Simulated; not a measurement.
# Zone-centre vibrations of KMgH₃

KMgH₃ in the cubic space group Pm3̄m, with a = 3.910 Å. Zone-centre modes computed with LDA by linear response. Each line is drawn with a width of 12 cm⁻¹, chosen for the plot; the lines are those of transverse modes, and the longitudinal ones of polar modes lie higher.

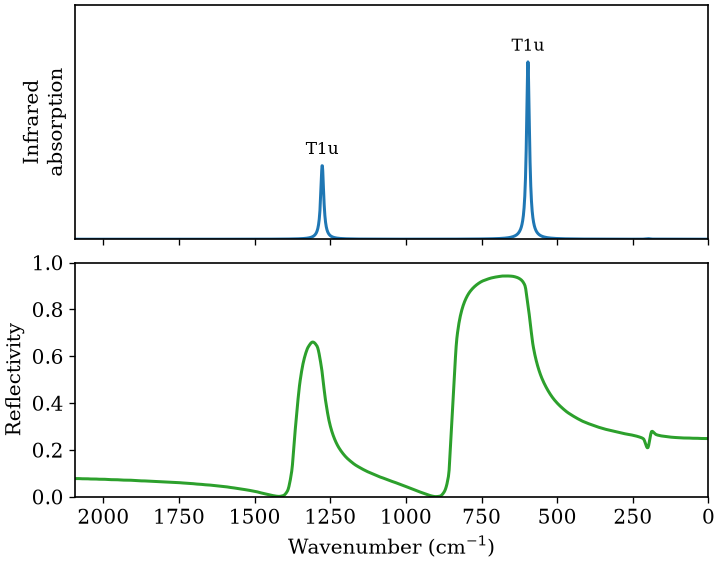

The primitive cell has five atoms, so there are 12 optical modes at the zone centre; they fall on four frequencies. The strongest infrared line is the T1u one at 596.6 cm⁻¹. The vibrations raise the dielectric constant from 3.81 (electrons alone) to 8.96. More than 80 % of the light is reflected from about 595 to 815 cm⁻¹: the reststrahlen band. The reflectivity treats each mode as an oscillator whose damping is assumed to be 2 % of its frequency.

| frequency (cm⁻¹) | modes | symmetry | infrared (strongest = 100) |
| --- | --- | --- | --- |
| 197.2 | 3 | T1u | 0.3 |
| 596.6 | 3 | T1u | 100 |
| 638.6 | 3 | T2u | 0 |
| 1276.7 | 3 | T1u | 42 |

Run time: 36 s on 4 threads of Arm Neoverse V2, shared host (DFPT phonons, LDA, KMgH3, 5 atoms, k-mesh 6×6×6, cutoff 1142.9 eV).
